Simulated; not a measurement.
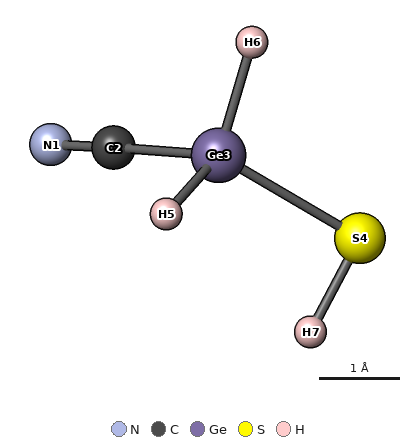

Fig. 1: The starting structure (ball-and-stick view, seen at a tilt; atoms are numbered from 1 in the order of the input). Sticks mark near contacts.

# Molecular dynamics of CH$_{3}$GeNS

- system: CH$_{3}$GeNS
- method: RKS PBE-d3bj/6-31G*

The geometry comes from this level: PBE0-D4/def2-TZVP. Figures and captions count atoms from 1; the log counts them from 0 in places.

### The input
```yaml
crystal:
  periodic: [false, false, false]
  atoms:
    - {symbol: N, position_ang: [1.848243, -1.781885, 0.779716]}
    - {symbol: C, position_ang: [1.091669, -0.927186, 0.626826]}
    - {symbol: Ge, position_ang: [-0.165719, 0.506059, 0.336312]}
    - {symbol: S, position_ang: [-1.674479, -0.135767, -1.138605]}
    - {symbol: H, position_ang: [0.655614, 1.702119, -0.147574]}
    - {symbol: H, position_ang: [-0.895171, 0.755351, 1.654180]}
    - {symbol: H, position_ang: [-0.798959, -0.186689, -2.156555]}
basis:
  gaussian: {orbitals: "6-31G*"}
hamiltonian: {xc: {name: PBE}, dispersion: d3bj}
md: {timestep: 1 fs, n_steps: 20, ensemble: nve, temperature: 700, initial_velocities: maxwell_boltzmann, seed: 998}
```

Run on 2 threads of Intel Xeon, 15 GiB of memory available, shared host.

Launch command:
```bash
dft run in.yaml --threads 2 --pin off --events-out ev --progress --plain --max-ram 4352MiB
```

### Output
```
Functional definition: PBE
  name "PBE"
  cite "Perdew, Burke & Ernzerhof, Phys. Rev. Lett. 77, 3865 (1996) doi:10.1103/PhysRevLett.77.3865"
  parent pbe
  parameter kappa = 0.804
  parameter beta = 0.06672455060314922
  exchange = pbe_x(kappa = kappa, mu = beta*pi^2/3)
  correlation = pbe_c(beta = beta)
1044 factors; their error is unknown
mean field evaluation 1: about -69900.1191 eV, gradient 4.7e1 eV
mean field evaluation 2: about -69876.8168 eV, gradient 1.1e2 eV
mean field evaluation 4: about -69904.7094 eV, gradient 8.1e0 eV
mean field evaluation 8: about -69904.8464 eV, gradient 2.3e-1 eV
mean field evaluation 16: about -69904.8095 eV, gradient 8.1e-5 eV
mean field -69904.80954166 eV, -2568.9543674743 hartree, gradient 1.7e-5 eV, S^2 0.000000; 0 other end points of the search recorded, 0 dependent functions left out
the calculation of the forces begins
reference -69904.80957730 eV, -2568.9543687842 hartree; 32, 32 occupied and 58, 58 virtual orbitals, 1044 factors
md step     0: t =     0.00 fs  T =   700.0 K  F+E_penalty+E_count = -69904.97139638 eV  E_kin = 0.452410 eV  conserved = -69904.51898638 eV  (27 SCF iters)
these checks for a lower state are left out or cut short: starts, cluster_reference, orbital_swaps, neighbouring_geometries, increment
1044 factors; their error is unknown
mean field -69904.82624134 eV, -2568.9549811760 hartree, gradient 1.3e-5 eV, S^2 0.000000; 0 other end points of the search recorded, 0 dependent functions left out
[... from here on the field's lines of each further geometry are left out, up to the last ...]
md step     1: t =     1.00 fs  T =   724.0 K  F+E_penalty+E_count = -69904.98779221 eV  E_kin = 0.467909 eV  conserved = -69904.51988352 eV  (30 SCF iters, 3 dispersion substeps)
md step     2: t =     2.00 fs  T =   728.3 K  F+E_penalty+E_count = -69904.99095102 eV  E_kin = 0.470690 eV  conserved = -69904.52026106 eV  (29 SCF iters, 3 dispersion substeps)
md step     3: t =     3.00 fs  T =   704.5 K  F+E_penalty+E_count = -69904.97526002 eV  E_kin = 0.455328 eV  conserved = -69904.51993174 eV  (30 SCF iters, 3 dispersion substeps)
md step     4: t =     4.00 fs  T =   660.4 K  F+E_penalty+E_count = -69904.94598156 eV  E_kin = 0.426825 eV  conserved = -69904.51915652 eV  (30 SCF iters, 3 dispersion substeps)
md step     5: t =     5.00 fs  T =   613.9 K  F+E_penalty+E_count = -69904.91522927 eV  E_kin = 0.396794 eV  conserved = -69904.51843570 eV  (30 SCF iters, 3 dispersion substeps)
md step     6: t =     6.00 fs  T =   581.8 K  F+E_penalty+E_count = -69904.89423016 eV  E_kin = 0.376033 eV  conserved = -69904.51819750 eV  (29 SCF iters, 3 dispersion substeps)
md step     7: t =     7.00 fs  T =   569.7 K  F+E_penalty+E_count = -69904.88675408 eV  E_kin = 0.368227 eV  conserved = -69904.51852702 eV  (30 SCF iters, 3 dispersion substeps)
md step     8: t =     8.00 fs  T =   570.7 K  F+E_penalty+E_count = -69904.88790345 eV  E_kin = 0.368815 eV  conserved = -69904.51908851 eV  (30 SCF iters, 3 dispersion substeps)
md step     9: t =     9.00 fs  T =   572.2 K  F+E_penalty+E_count = -69904.88921131 eV  E_kin = 0.369806 eV  conserved = -69904.51940565 eV  (30 SCF iters, 3 dispersion substeps)
md step    10: t =    10.00 fs  T =   566.6 K  F+E_penalty+E_count = -69904.88559595 eV  E_kin = 0.366211 eV  conserved = -69904.51938482 eV  (30 SCF iters, 3 dispersion substeps)
md step    11: t =    11.00 fs  T =   553.1 K  F+E_penalty+E_count = -69904.87680904 eV  E_kin = 0.357458 eV  conserved = -69904.51935132 eV  (30 SCF iters, 3 dispersion substeps)
md step    12: t =    12.00 fs  T =   532.2 K  F+E_penalty+E_count = -69904.86331109 eV  E_kin = 0.343974 eV  conserved = -69904.51933741 eV  (30 SCF iters, 3 dispersion substeps)
md step    13: t =    13.00 fs  T =   505.8 K  F+E_penalty+E_count = -69904.84586392 eV  E_kin = 0.326868 eV  conserved = -69904.51899542 eV  (30 SCF iters, 3 dispersion substeps)
md step    14: t =    14.00 fs  T =   481.8 K  F+E_penalty+E_count = -69904.82980208 eV  E_kin = 0.311376 eV  conserved = -69904.51842584 eV  (30 SCF iters, 3 dispersion substeps)
md step    15: t =    15.00 fs  T =   472.1 K  F+E_penalty+E_count = -69904.82337081 eV  E_kin = 0.305134 eV  conserved = -69904.51823641 eV  (30 SCF iters, 3 dispersion substeps)
md step    16: t =    16.00 fs  T =   480.6 K  F+E_penalty+E_count = -69904.82930378 eV  E_kin = 0.310612 eV  conserved = -69904.51869186 eV  (30 SCF iters, 3 dispersion substeps)
md step    17: t =    17.00 fs  T =   497.5 K  F+E_penalty+E_count = -69904.84093054 eV  E_kin = 0.321523 eV  conserved = -69904.51940717 eV  (30 SCF iters, 3 dispersion substeps)
md step    18: t =    18.00 fs  T =   506.9 K  F+E_penalty+E_count = -69904.84744349 eV  E_kin = 0.327577 eV  conserved = -69904.51986609 eV  (29 SCF iters, 3 dispersion substeps)
md step    19: t =    19.00 fs  T =   497.7 K  F+E_penalty+E_count = -69904.84152812 eV  E_kin = 0.321649 eV  conserved = -69904.51987872 eV  (31 SCF iters, 3 dispersion substeps)
the calculation of the forces begins
reference -69904.66523056 eV, -2568.9490641393 hartree; 32, 32 occupied and 58, 58 virtual orbitals, 1044 factors
1044 factors; their error is unknown
mean field evaluation 192: about -69904.6652 eV, gradient 3.5e-2 eV
mean field -69904.66519451 eV, -2568.9490628143 hartree, gradient 2.1e-5 eV, S^2 0.000000; 1 other end points of the search recorded, 0 dependent functions left out
the calculation of the forces begins
reference -69904.66523056 eV, -2568.9490641393 hartree; 32, 32 occupied and 58, 58 virtual orbitals, 1044 factors
md step    20: t =    20.00 fs  T =   469.1 K  F+E_penalty+E_count = -69904.82270843 eV  E_kin = 0.303202 eV  conserved = -69904.51950594 eV  (28 SCF iters, 3 dispersion substeps)
```

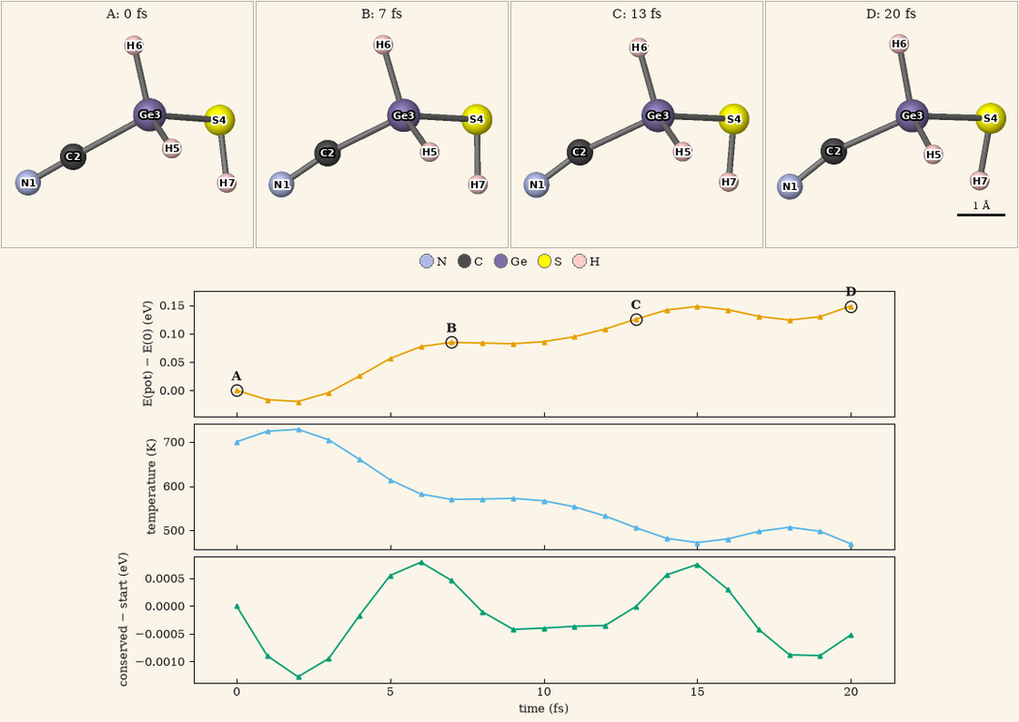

Fig. 2: Frames of the molecular dynamics (ball-and-stick, seen at a tilt) above the curves, on which the letters mark them. The trajectory kept here has 21 frames over 20 fs. The temperature starts at 700 K, ranges from 469 to 728 K and averages 506 K over the second half. The potential energy ends 0.149 eV above its first value. The conserved quantity stays within 0.0021 eV. After an unweighted best fit of the last frame on the first, the root-mean-square displacement is 0.18 Å.

```
Total energy: -69904.82274448 eV, -2568.9548526691 hartree
Atom 0 at     2.024488    -1.650299     0.823101 Å, force    -1.840556     0.697964     0.019076 eV/Å
Atom 1 at     1.002476    -1.034996     0.743471 Å, force     2.073579    -0.603519    -0.241388 eV/Å
Atom 2 at    -0.136354     0.469347     0.338547 Å, force    -0.994394     0.245944    -0.077738 eV/Å
Atom 3 at    -1.785724    -0.055228    -1.208288 Å, force     0.886471    -0.013789     0.502848 eV/Å
Atom 4 at     0.781347     1.632177    -0.204406 Å, force    -0.179374    -0.420020     0.187664 eV/Å
Atom 5 at    -0.894443     0.827053     1.677116 Å, force     0.230629    -0.036163    -0.494476 eV/Å
Atom 6 at    -0.889303    -0.648690    -2.060144 Å, force    -0.176356     0.129583     0.104013 eV/Å
Dipole moment:    -0.176859     0.421392    -0.091384 e Å
```

### Trajectory as extended XYZ (Å, eV, eV/Å), 14 of the 21 frames kept, from step=0 to step=20
```
7
Properties=species:S:1:pos:R:3:forces:R:3 step=0 time_fs=0.0 energy=-69904.97140 temperature=700.0
N     1.8482   -1.7819    0.7797    1.9216  -2.1764   0.3875
C     1.0917   -0.9272    0.6268   -1.8539   2.1265  -0.3638
Ge   -0.1657    0.5061    0.3363    0.2300  -0.1274   0.1299
S    -1.6745   -0.1358   -1.1386   -0.5845  -0.0754   0.0677
H     0.6556    1.7021   -0.1476    0.1413   0.2282  -0.0899
H    -0.8952    0.7554    1.6542   -0.1401   0.0463   0.2057
H    -0.7990   -0.1867   -2.1566    0.2857  -0.0218  -0.3371
7
Properties=species:S:1:pos:R:3:forces:R:3 step=2 time_fs=2.0 energy=-69904.99095 temperature=728.3
N     1.8692   -1.7689    0.7831    1.0311  -1.1739   0.2255
C     1.0721   -0.9348    0.6420   -0.7784   1.0324  -0.2621
Ge   -0.1616    0.5022    0.3365   -0.0178   0.2131   0.2342
S    -1.6867   -0.1274   -1.1453    0.0963  -0.1220  -0.5182
H     0.6624    1.7121   -0.1863   -0.0444  -0.0936   0.1214
H    -0.8872    0.7216    1.6913    0.0247   0.0886  -0.1947
H    -0.7824   -0.2432   -2.1846   -0.3114   0.0554   0.3939
7
Properties=species:S:1:pos:R:3:forces:R:3 step=3 time_fs=3.0 energy=-69904.97526 temperature=704.5
N     1.8810   -1.7639    0.7850    0.2091  -0.3436   0.0969
C     1.0611   -0.9371    0.6493    0.1582   0.1240  -0.1550
Ge   -0.1595    0.5004    0.3367   -0.1621   0.3848   0.2597
S    -1.6929   -0.1233   -1.1489    0.3417  -0.1585  -0.6935
H     0.6655    1.7166   -0.2044   -0.1214  -0.2307   0.2173
H    -0.8832    0.7060    1.7080    0.0875   0.1168  -0.3628
H    -0.7772   -0.2710   -2.1946   -0.5130   0.1072   0.6376
7
Properties=species:S:1:pos:R:3:forces:R:3 step=5 time_fs=5.0 energy=-69904.91523 temperature=613.9
N     1.9044   -1.7540    0.7890   -1.3708   1.0932  -0.1043
C     1.0403   -0.9420    0.6635    1.9498  -1.4681   0.0088
Ge   -0.1554    0.4968    0.3371   -0.4462   0.5867   0.2238
S    -1.7048   -0.1152   -1.1566    0.5124  -0.1930  -0.6619
H     0.6679    1.7179   -0.2337   -0.1896  -0.3788   0.3435
H    -0.8724    0.6783    1.7299    0.1326   0.1882  -0.5435
H    -0.7825   -0.3229   -2.1952   -0.5881   0.1718   0.7335
7
Properties=species:S:1:pos:R:3:forces:R:3 step=6 time_fs=6.0 energy=-69904.89423 temperature=581.8
N     1.9149   -1.7481    0.7910   -1.8820   1.4889  -0.1476
C     1.0319   -0.9460    0.6706    2.5327  -1.9109   0.0302
Ge   -0.1534    0.4951    0.3373   -0.5651   0.5790   0.1639
S    -1.7105   -0.1112   -1.1608    0.4322  -0.1691  -0.4528
H     0.6665    1.7133   -0.2437   -0.1732  -0.3784   0.3647
H    -0.8651    0.6669    1.7333    0.1108   0.2284  -0.5423
H    -0.7937   -0.3465   -2.1848   -0.4554   0.1621   0.5838
7
Properties=species:S:1:pos:R:3:forces:R:3 step=8 time_fs=8.0 energy=-69904.88790 temperature=570.7
N     1.9319   -1.7332    0.7945   -2.0482   1.4744  -0.1121
C     1.0214   -0.9586    0.6848    2.7354  -1.8786  -0.0658
Ge   -0.1497    0.4920    0.3379   -0.7238   0.3083  -0.0200
S    -1.7217   -0.1034   -1.1695   -0.0020  -0.0051   0.2708
H     0.6591    1.6938   -0.2532   -0.0408  -0.2315   0.3169
H    -0.8478    0.6512    1.7252   -0.0133   0.3082  -0.3603
H    -0.8268   -0.3895   -2.1500    0.0927   0.0244  -0.0295
7
Properties=species:S:1:pos:R:3:forces:R:3 step=9 time_fs=9.0 energy=-69904.88921 temperature=572.2
N     1.9383   -1.7242    0.7962   -1.6700   1.0846  -0.0427
C     1.0195   -0.9673    0.6919    2.3217  -1.4215  -0.1732
Ge   -0.1480    0.4905    0.3382   -0.7633   0.0602  -0.1318
S    -1.7272   -0.0995   -1.1738   -0.2608   0.1189   0.6717
H     0.6544    1.6803   -0.2533    0.0667  -0.0979   0.2525
H    -0.8390    0.6476    1.7154   -0.1054   0.3437  -0.1963
H    -0.8436   -0.4102   -2.1313    0.4111  -0.0880  -0.3801
7
Properties=species:S:1:pos:R:3:forces:R:3 step=11 time_fs=11.0 energy=-69904.87681 temperature=553.1
N     1.9480   -1.7043    0.7995   -0.1244  -0.2415   0.1566
C     1.0207   -0.9874    0.7055    0.6333   0.1154  -0.4505
Ge   -0.1449    0.4874    0.3387   -0.7914  -0.5299  -0.3442
S    -1.7386   -0.0916   -1.1816   -0.4126   0.2770   1.0558
H     0.6482    1.6519   -0.2469    0.3106   0.2106   0.0828
H    -0.8254    0.6505    1.6919   -0.2969   0.3940   0.1749
H    -0.8631   -0.4552   -2.1073    0.6814  -0.2256  -0.6754
7
Properties=species:S:1:pos:R:3:forces:R:3 step=12 time_fs=12.0 energy=-69904.86331 temperature=532.2
N     1.9525   -1.6944    0.8012    0.8427  -0.9910   0.2593
C     1.0224   -0.9977    0.7118   -0.4183   0.9799  -0.5852
Ge   -0.1435    0.4859    0.3388   -0.7964  -0.7855  -0.4159
S    -1.7444   -0.0875   -1.1851   -0.1972   0.2380   0.9307
H     0.6489    1.6401   -0.2421    0.4103   0.3329   0.0062
H    -0.8224    0.6575    1.6819   -0.3639   0.4031   0.3171
H    -0.8633   -0.4807   -2.1047    0.5229  -0.1774  -0.5122
7
Properties=species:S:1:pos:R:3:forces:R:3 step=14 time_fs=14.0 energy=-69904.82980 temperature=481.8
N     1.9637   -1.6770    0.8053    2.2404  -1.9740   0.3855
C     1.0241   -1.0153    0.7229   -1.9553   2.1404  -0.7442
Ge   -0.1410    0.4823    0.3390   -0.8208  -1.0019  -0.4333
S    -1.7562   -0.0792   -1.1912    0.5364  -0.0239   0.3670
H     0.6628    1.6264   -0.2328    0.4690   0.3842  -0.0577
H    -0.8272    0.6831    1.6715   -0.3661   0.3732   0.3662
H    -0.8515   -0.5357   -2.1114   -0.1036   0.1022   0.1165
7
Properties=species:S:1:pos:R:3:forces:R:3 step=15 time_fs=15.0 energy=-69904.82337 temperature=472.1
N     1.9714   -1.6702    0.8078    2.3006  -1.9809   0.3842
C     1.0228   -1.0217    0.7276   -2.0564   2.1911  -0.7405
Ge   -0.1400    0.4804    0.3390   -0.8448  -0.9248  -0.3810
S    -1.7619   -0.0750   -1.1941    0.8670  -0.1629   0.1255
H     0.6764    1.6252   -0.2289    0.4122   0.2972  -0.0354
H    -0.8349    0.7013    1.6716   -0.2951   0.3305   0.2615
H    -0.8455   -0.5625   -2.1147   -0.3835   0.2497   0.3857
7
Properties=species:S:1:pos:R:3:forces:R:3 step=17 time_fs=17.0 energy=-69904.84093 temperature=497.5
N     1.9913   -1.6605    0.8134    1.0206  -1.0770   0.2644
C     1.0157   -1.0295    0.7352   -0.7994   1.2815  -0.5822
Ge   -0.1381    0.4761    0.3389   -0.9112  -0.4902  -0.2236
S    -1.7725   -0.0669   -1.1998    1.2170  -0.3049  -0.0459
H     0.7146    1.6299   -0.2216    0.1781  -0.0147   0.0729
H    -0.8579    0.7467    1.6779   -0.0676   0.1980  -0.0890
H    -0.8462   -0.6078   -2.1085   -0.6376   0.4072   0.6034
7
Properties=species:S:1:pos:R:3:forces:R:3 step=18 time_fs=18.0 energy=-69904.84744 temperature=506.9
N     2.0026   -1.6570    0.8165   -0.0035  -0.4135   0.1759
C     1.0108   -1.0316    0.7383    0.2312   0.5832  -0.4633
Ge   -0.1374    0.4739    0.3388   -0.9465  -0.2156  -0.1523
S    -1.7773   -0.0629   -1.2027    1.2164  -0.2805   0.0372
H     0.7368    1.6328   -0.2172    0.0419  -0.1808   0.1287
H    -0.8709    0.7726    1.6806    0.0521   0.1184  -0.2655
H    -0.8554   -0.6248   -2.0970   -0.5917   0.3889   0.5392
7
Properties=species:S:1:pos:R:3:forces:R:3 step=20 time_fs=20.0 energy=-69904.82271 temperature=469.1
N     2.0245   -1.6503    0.8231   -1.8406   0.6980   0.0191
C     1.0025   -1.0350    0.7435    2.0736  -0.6035  -0.2414
Ge   -0.1364    0.4693    0.3385   -0.9944   0.2459  -0.0777
S    -1.7857   -0.0552   -1.2083    0.8865  -0.0138   0.5028
H     0.7813    1.6322   -0.2044   -0.1794  -0.4200   0.1877
H    -0.8944    0.8271    1.6771    0.2306  -0.0362  -0.4945
H    -0.8893   -0.6487   -2.0601   -0.1764   0.1296   0.1040
```

### Results in brief

```tsv
quantity	value
outcome	finished
mean temperature over the second half	506 K
trajectory	20 steps, 20 fs
ensemble	nve
temperature in the input	700 K
time step	1 fs
potential energy (last step)	−69904.8227 eV
mean-field energy (last step)	−69904.6652 eV
dispersion energy (last step)	−0.1575 eV
SCF solution under orbital rotations (last step)	stable
largest force (length of the vector) (last step)	2.173 eV/Å
dipole moment (last step)	2.24 D
wall time	16 s (CPU time 29 s)
peak memory	0.37 GiB
```

### Notes

So short a trajectory is not equilibrated.
